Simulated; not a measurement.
**Geometry relaxation, with input and output: Al$_{9}$H (part 1 of 2)**

System: Al$_{9}$H (slab, 10 atoms in the cell).
Method: DFT PBE, scalar-relativistic, plane waves, PAW, PAW set soft_1, no spin polarisation.

The structure derives from a Materials Project entry. The input holds or restrains some coordinates. Forces given for the steps count only the free coordinates.

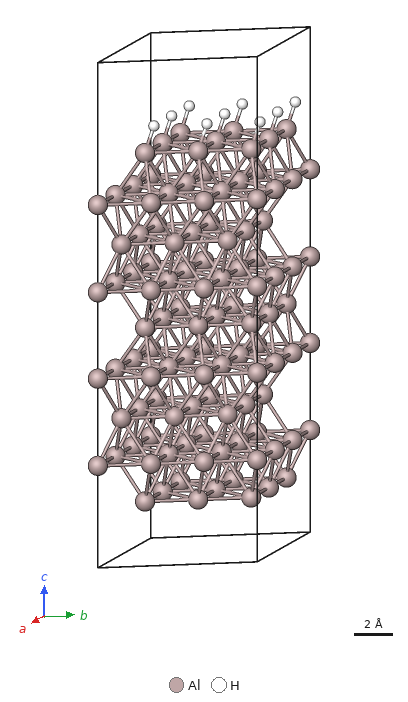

Fig. 1: The structure as given in the input (ball-and-stick view of the 3 × 3 repeat of the cell, with the vacuum cut short, seen slightly off an axis). An atom can appear more than once, as a periodic image.

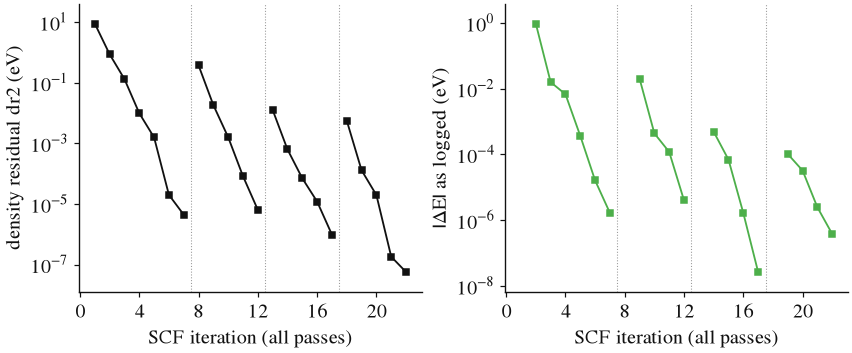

Fig. 2: Convergence of the self-consistent field: density residual dr2 and size of the energy change against the SCF iteration. The dotted lines part the SCF passes of the relaxation: geometry steps, rejected trials and re-solves on a re-selected basis. The passes take 7, 5, 5 and 5 iterations.

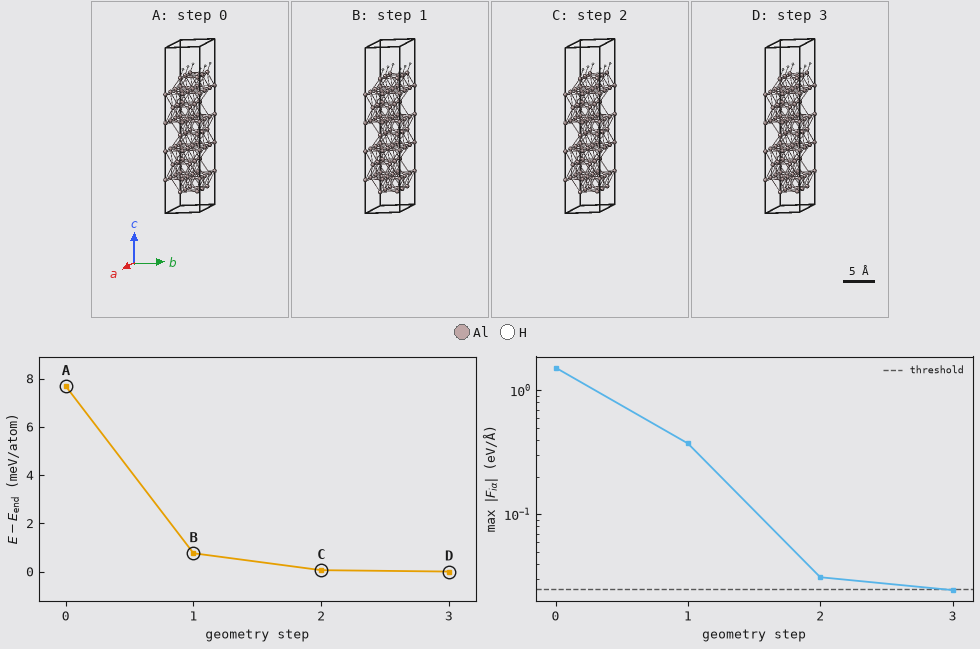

Fig. 3: Frames of the restrained relaxation (ball-and-stick view of the 3 × 2 repeat of the cell, with the vacuum cut short, seen slightly off an axis) above the curves, on which the letters mark them (the first geometry is step 0 here and step 1 in the log).

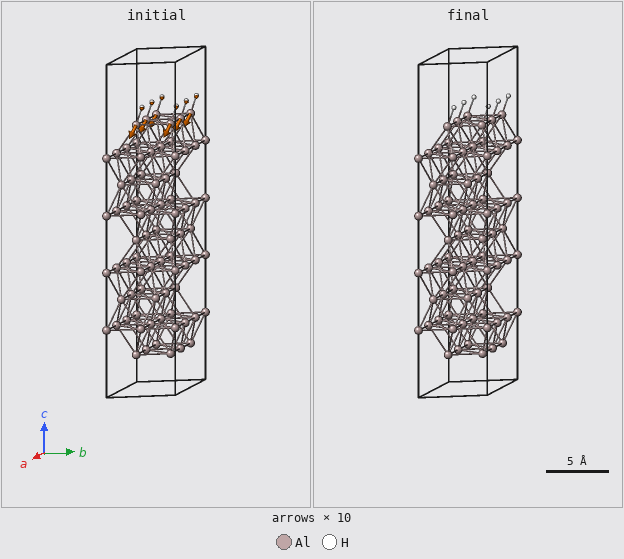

Fig. 4: Before (left) and after (right) the restrained relaxation, at one scale (ball-and-stick view of the 3 × 2 repeat of the cell, with the vacuum cut short, seen slightly off an axis). The orange arrows give the displacements, magnified 10 times. The energy falls by 7.7 meV per atom in 3 geometry steps. The largest force component goes from 1.5 to 0.024 eV/Å. The largest move is that of Al9, 0.13 Å. Largest moves by element: Al 0.13 Å, H 0.03 Å. The cell doesn't change. Among the contacts that change: Al8–Al9 2.888 → 2.768 Å, Al9–H10 1.515 → 1.611 Å. (Atoms are counted from 1 in the order of the input.)

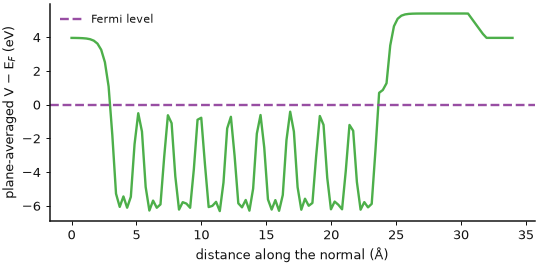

Fig. 5: Plane average of the electrostatic potential energy of an electron across the cell, from the Fermi level. The vacuum level lies 5.41 eV above the Fermi level on the upper side and 3.97 eV on the lower.

These pictures come from the run below.

The input
```yaml
crystal:
  lattice:
    - [2.8535431556, 0.0, 0.0]
    - [-1.4267715778, 2.4712408635, 0.0]
    - [0.0, 0.0, 34.2605580981]
  atoms:
    - { symbol: Al, position: [0.3333333333, 0.6666666667, 0.1167523304] }
    - { symbol: Al, position: [0.0, 0.0, 0.1852090274] }
    - { symbol: Al, position: [0.6666666667, 0.3333333333, 0.2536657244] }
    - { symbol: Al, position: [0.0, 0.0, 0.3221224214] }
    - { symbol: Al, position: [0.3333333333, 0.6666666667, 0.389985843] }
    - { symbol: Al, position: [0.0, 0.0, 0.4578168584] }
    - { symbol: Al, position: [0.6666666667, 0.3333333333, 0.5268325047] }
    - { symbol: Al, position: [0.0, 0.0, 0.595090173] }
    - { symbol: Al, position: [0.3333333333, 0.6666666667, 0.66433705] }
    - { symbol: H, position: [0.3333333333, 0.8333333333, 0.7063338223] }
basis:
  ecutwfc: 420
kpoints:
  mp_grid: { grid: [9, 9, 1] }
hamiltonian:
  xc: pbe
  pseudopotentials: { kind: paw, paw: { folder: soft_1 } }
scf:
  occupations: { method: gaussian, width: 0.1 }
output:
  forces: true
  eigenvalues: true
relax:
  adjacent_minimum: "off"
  f_tol: 0.025
  max_steps: 30
  constraints: [{ sites: [0, 1, 2, 3, 4, 5, 6, 7] }, { sites: [9], fix: xy }]
efield:
  axis: 3
  dipole_correction: true
  ramp_width: 0.04
```

Launch command:
```bash
dft run input.yaml --threads 1 --pin off --max-ram 3072MiB --backend cpu --events-out ev --progress --plain --runs-dir out
```

The program's output
```
Engine: dft, x86_64-unknown-linux-gnu
Pseudopotentials: kind: paw
Pseudopotential: Al, paw, valence charge 3, recommended cutoff 420 eV (normal), [file]
Pseudopotential: H, paw, valence charge 1, recommended cutoff 420 eV (normal), [file]
Functional definition: PBE
  parameter kappa = 0.804
  parameter beta = 0.06672455060314922
  exchange = pbe_x(kappa = kappa, mu = beta*pi^2/3)
  correlation = pbe_c(beta = beta)
Crystal: 10 atoms, lattice volume = 241.598 Å³
Basis set: ecut = 420 eV, 4735 PW (Γ), exchange–correlation on 40×40×480 points (8 copies of the dense FFT grid, shifted against one another)
Bands: 24, of which v1, the nominal top of the filled ones, is band 14 counted from 1 (13 counted from 0)
Symmetry: 1 space group operations
Space group: P1 (ITA 1), of the structure as read, at distance tolerance 6.2e-5 Å
k-points: 41 of 81 (time reversal used)
Non-local potential: Al, projectors of the file, l = 0: 2, l = 1: 2, l = 2: 1
Non-local potential: H, projectors of the file, l = 0: 2, l = 1: 1
PAW form: soft (Blöchl's): semilocal exchange-correlation on the pseudo side does not see the compensation charge
PAW one-centre angular grid: Al, 110 points (default); XC on 64 Gauss nodes
PAW one-centre angular grid: H, 110 points (default); XC on 64 Gauss nodes
Initial density: superposition of atomic densities (neutral atoms: chi_scale 0, normalization atom)
Initial wavefunctions: pseudopotential atomic-orbital guess
Functional: x = pbe(κ = 0.804, μ = 0.2195149727645171), c = pbe(β = 0.06672455060314922)
SCF iter   1: F=—  HF=-4852.995580 eV  |F-HF|=—  |Δ(HF+E_count)|=         —  Δρ=2.90e-2  dr2=8.75e0  ethr=3.10e-3  p=-0.000 e·Å  D=-1.58e-6 V/Å  ΔV_dip=0.00 eV  dr2_dipole=7.53e0  V_vac-E_F(+/−)=6.87/6.87 eV  ⟨swp⟩=10.2  Hψ=7187  notcnv=0  defer=6
efield: sawtooth ramp at fractional position 0.8915 (placed from the atoms, in the widest stretch of the axis that holds none; the zero of the levels goes with the place), width 0.0400; the density the first Hamiltonian is built on has a dipole p = -0.000 e·Å; the dipole correction subtracts the counter field D = -1.58e-6 V/Å, which shifts the + side's vacuum level by +0.00 eV against the − side's; the planar-averaged density in the ramp window peaks in size at 2.5e-6 e/Å³
preconditioner: auto → LDOS  [metal: Δε(μ)=0.042 eV  Ē_g=7.351 eV  σ=0.100 eV  W_gap=0.23  n_scr=20 (ndim 8)  ℏωp=12.6 eV  f_vac=0.292  D(μ)=6.20/eV (n_scr^D=22)  β→1.0]
SCF iter   2: F=—  HF=-4852.052288 eV  |F-HF|=—  |Δ(HF+E_count)|=   9.43e-1  Δρ=8.08e-3  dr2=8.56e-1  ethr=3.10e-3  p=-0.031 e·Å  D=-2.35e-2 V/Å  ΔV_dip=0.81 eV  dr2_dipole=8.98e-1  V_vac-E_F(+/−)=5.24/4.43 eV  ⟨swp⟩=3.1  Hψ=2047  notcnv=0  defer=142
SCF iter   3: F=—  HF=-4852.067992 eV  |F-HF|=—  |Δ(HF+E_count)|=   1.57e-2  Δρ=2.80e-3  dr2=1.30e-1  ethr=3.06e-3  p=-0.045 e·Å  D=-3.37e-2 V/Å  ΔV_dip=1.15 eV  dr2_dipole=7.52e-3  V_vac-E_F(+/−)=5.25/4.10 eV  ⟨swp⟩=2.5  Hψ=1260  notcnv=0  defer=142
SCF iter   4: F=—  HF=-4852.061273 eV  |F-HF|=—  |Δ(HF+E_count)|=   6.72e-3  Δρ=9.25e-4  dr2=9.75e-3  ethr=4.64e-4  p=-0.050 e·Å  D=-3.71e-2 V/Å  ΔV_dip=1.27 eV  dr2_dipole=2.56e-5  V_vac-E_F(+/−)=5.31/4.04 eV  ⟨swp⟩=2.3  Hψ=1220  notcnv=0  defer=142
SCF iter   5: F=—  HF=-4852.060909 eV  |F-HF|=—  |Δ(HF+E_count)|=   3.64e-4  Δρ=2.97e-4  dr2=1.55e-3  ethr=3.48e-5  p=-0.053 e·Å  D=-3.95e-2 V/Å  ΔV_dip=1.35 eV  dr2_dipole=6.21e-6  V_vac-E_F(+/−)=5.36/4.01 eV  ⟨swp⟩=2.2  Hψ=1431  notcnv=0  defer=142
SCF iter   6: F=—  HF=-4852.060893 eV  |F-HF|=—  |Δ(HF+E_count)|=   1.61e-5  Δρ=3.98e-5  dr2=1.98e-5  ethr=5.54e-6  p=-0.054 e·Å  D=-4.07e-2 V/Å  ΔV_dip=1.39 eV  dr2_dipole=4.94e-6  V_vac-E_F(+/−)=5.39/4.00 eV  ⟨swp⟩=2.1  Hψ=1233  notcnv=0  defer=142
SCF iter   7: F=-4852.060890 eV  HF=-4852.060894 eV  |F-HF|=4.66e-6  |Δ(HF+E_count)|=   1.65e-6  Δρ=1.47e-5  dr2=4.39e-6  ethr=5.58e-8  p=-0.054 e·Å  D=-4.08e-2 V/Å  ΔV_dip=1.40 eV  dr2_dipole=1.13e-6  V_vac-E_F(+/−)=5.39/4.00 eV  ⟨swp⟩=19.9  Hψ=7329  notcnv=0
SCF 1 converged in 7 iterations: F = -4852.060890 eV  dr2 = 4.39e-6
  greatest PAW one-centre occupation: 0.464 electrons in one spin orbital (limit 2), on the Al atom at site 0 (counted from 0), in its partial waves of l = 0
relax step   1: F+E_penalty+E_count = -4852.06088977 eV  Δ(F+E_penalty+E_count) = +0.000e0 eV  max|allowed force component| = 1.527e0 eV/Å  Δτ_max = 0.0000 Å  (7 SCF iters, dr2 threshold 1.56e-5 eV, accepted)
Initial density: handed on by an earlier stage of this run
Initial wavefunctions: those handed on with the density
iter 1 solved again at ethr=9.31e-4 eV; its pass at ethr=3.10e-3 eV (dr2=2.61e-1 eV) is discarded
SCF iter   1: F=—  HF=-4852.150696 eV  |F-HF|=—  |Δ(HF+E_count)|=         —  Δρ=4.94e-3  dr2=3.69e-1  ethr=9.31e-4  p=-0.054 e·Å  D=-4.08e-2 V/Å  ΔV_dip=1.40 eV  dr2_dipole=2.02e-1  V_vac-E_F(+/−)=5.41/4.02 eV  ⟨swp⟩=1.0  Hψ=4030  notcnv=0  defer=145
efield: sawtooth ramp at fractional position 0.8915 (handed on by an earlier solve), width 0.0400; the density the first Hamiltonian is built on has a dipole p = -0.054 e·Å; the dipole correction subtracts the counter field D = -4.08e-2 V/Å, which shifts the + side's vacuum level by +1.40 eV against the − side's; the planar-averaged density in the ramp window peaks in size at 2.8e-6 e/Å³
eigensolver tolerance schedule calibrated: the retry pair's looser diagonalisation under-reported the residual by θ = 0.29 (0.56/decade); ethr = c·dr2/N_el runs at the constant in force after the calibration composes with the one it found (an armed cap, an earlier calibration), c = 3.2e-3
preconditioner: auto → LDOS  [metal: Δε(μ)=0.026 eV  Ē_g=7.189 eV  σ=0.100 eV  W_gap=0.14  n_scr=20 (ndim 8)  ℏωp=12.6 eV  f_vac=0.311  D(μ)=5.32/eV (n_scr^D=20)  β→1.0]
SCF iter   2: F=—  HF=-4852.130685 eV  |F-HF|=—  |Δ(HF+E_count)|=   2.00e-2  Δρ=1.42e-3  dr2=1.80e-2  ethr=4.18e-5  p=-0.057 e·Å  D=-4.28e-2 V/Å  ΔV_dip=1.47 eV  dr2_dipole=1.03e-3  V_vac-E_F(+/−)=5.44/3.98 eV  ⟨swp⟩=3.3  Hψ=1961  notcnv=0  defer=145
SCF iter   3: F=—  HF=-4852.130252 eV  |F-HF|=—  |Δ(HF+E_count)|=   4.33e-4  Δρ=4.51e-4  dr2=1.57e-3  ethr=2.04e-6  p=-0.057 e·Å  D=-4.27e-2 V/Å  ΔV_dip=1.46 eV  dr2_dipole=2.40e-5  V_vac-E_F(+/−)=5.43/3.97 eV  ⟨swp⟩=2.1  Hψ=1636  notcnv=0  defer=145
SCF iter   4: F=—  HF=-4852.130133 eV  |F-HF|=—  |Δ(HF+E_count)|=   1.18e-4  Δρ=1.17e-4  dr2=8.13e-5  ethr=1.77e-7  p=-0.057 e·Å  D=-4.24e-2 V/Å  ΔV_dip=1.45 eV  dr2_dipole=8.99e-7  V_vac-E_F(+/−)=5.42/3.97 eV  ⟨swp⟩=3.5  Hψ=2030  notcnv=0  defer=145
SCF iter   5: F=-4852.130128 eV  HF=-4852.130137 eV  |F-HF|=9.29e-6  |Δ(HF+E_count)|=   3.97e-6  Δρ=2.09e-5  dr2=6.35e-6  ethr=9.20e-9  p=-0.057 e·Å  D=-4.24e-2 V/Å  ΔV_dip=1.45 eV  dr2_dipole=4.58e-6  V_vac-E_F(+/−)=5.42/3.97 eV  ⟨swp⟩=15.8  Hψ=6256  notcnv=0
SCF 2 converged in 5 iterations: F = -4852.130128 eV  dr2 = 6.35e-6
relax step   2: F+E_penalty+E_count = -4852.13012791 eV  Δ(F+E_penalty+E_count) = -6.924e-2 eV  max|allowed force component| = 3.733e-1 eV/Å  Δτ_max = 0.1257 Å  (5 SCF iters, dr2 threshold 1.00e-4 eV, accepted)
```

Time and hardware: the PBE relaxation behind this (10 atoms in its input) took 2.2 min of wall time on one thread of AMD EPYC 7R43 (Zen 3), with a peak memory of 0.56 GiB. The host was shared, so the time is rough. The program was a development build.
